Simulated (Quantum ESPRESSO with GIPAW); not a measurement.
# ²⁹Si powder pattern of CaZnSi₂O₆ at rest

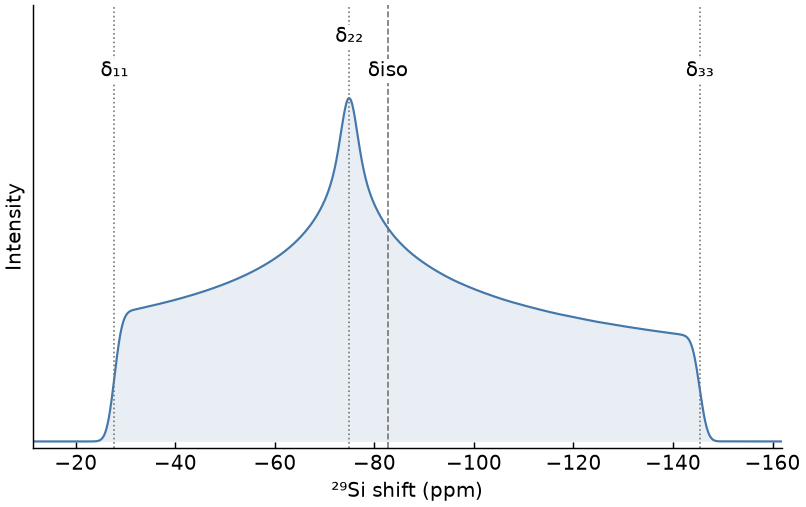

CaZnSi₂O₆ (space group C2/c, No. 15). GIPAW with PBEsol, as programmed for Quantum ESPRESSO, gave the shielding tensors, after the atoms had been relaxed in the given cell. A straight line, fitted to 5 measured shifts of other solids with a scatter of 0.8 ppm, turns shielding into shift; the zero is tetramethylsilane. The plot shows what the Si site would give in a powder that doesn't spin, from the shielding tensor alone; couplings to other nuclei are left out, and 2.9 ppm of broadening is added. The tensor is scaled by the slope of the line, as the shift is.

Each Si atom has four O at 1.60 to 1.69 Å, two of them bridging. The pattern's two ends give δ₁₁ = −27.8 ppm and δ₃₃ = −145.4 ppm, its peak δ₂₂ = −74.9 ppm. The span is 117.6 ppm and the skew 0.20; the mean of the three, −82.7 ppm, is where the line stands under fast magic-angle spinning.

Unless a measurement is named, the values are calculated.

Measured cost of this study's runs, whether or not they are used above (PBEsol, CaZnSi2O6, 20 atoms, k-mesh 3×3×4, cutoff 55 Ry), all on 4 MPI ranks of Arm Neoverse V2, shared host:

| program | run | wall time |
| --- | --- | --- |
| Quantum ESPRESSO | SCF | 6.1 min |
| Quantum ESPRESSO's gipaw.x | NMR shieldings | 45 min |

Each time is that of one step. Some steps read the files of earlier runs, which need not all be listed here.

[This study's Quantum ESPRESSO runs used a patched development version (8.0dev).]
